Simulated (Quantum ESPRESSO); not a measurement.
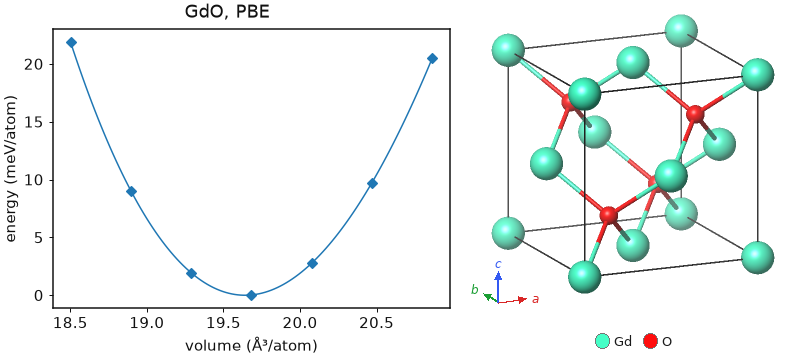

The plot gives the computed energy against volume for GdO, space group F-43m (No. 216). The conventional cell is drawn beside the plot.

Starting cell:
```yaml
crystal:
  lattice:
    - [0.00000, 2.70000, 2.70000]
    - [2.70000, 0.00000, 2.70000]
    - [2.70000, 2.70000, 0.00000]
  atoms:
    - { symbol: Gd, position: [0.00000, 0.00000, 0.00000] }
    - { symbol: O, position: [0.75000, 0.75000, 0.75000] }
```

Computed with Quantum ESPRESSO 7.5: plane-wave DFT, collinear spins; energies at scaled volumes of the given cell, shape and fractions fixed, counted from the fit's minimum, third-order Birch-Murnaghan fit. Level: PBE, collinear spin.

k mesh 9×9×9; occupations Fermi–Dirac; smearing width 0.05 eV; potentials SSSP 1.3 efficiency PBE; wave cutoff 748.3 eV; density cutoff 5987 eV.

This calculation gives: equilibrium volume 19.64 Å³/atom and bulk modulus 95.8 GPa.

Now the level changes from PBE to PBEsol. What happens?

The equilibrium volume falls from 19.64 to 18.86 Å³/atom (−4.0 %) and the bulk modulus rises from 95.8 to 104.1 GPa (+8.7 %).

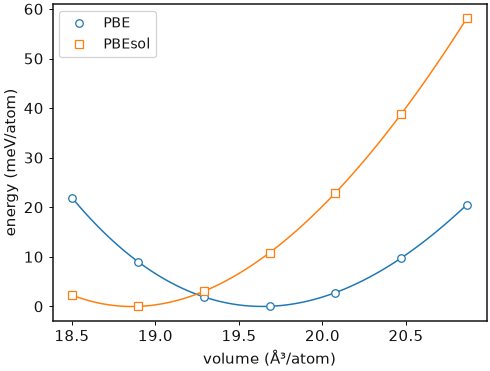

The two results together.

For PBEsol, limits of the calculation: potentials made for another functional.

V0 and the bulk modulus come from third-order Birch–Murnaghan fits.

Wall time of the runs with 2 atoms in the input: PBEsol single point (7 runs), 64 to 79 s each; PBE single point (7 runs), 63 to 79 s each; PBEsol equation of state, 8.1 min; PBE equation of state, 8.1 min. They ran on 2 MPI ranks of Arm Neoverse V2. Launch command: `OMP_NUM_THREADS=1 mpirun -n 2 pw.x -nk 2 -in pw.in > pw.out`. The times give a sense of scale, and aren't a controlled comparison. The hosts were shared with other jobs, which can slow a run.
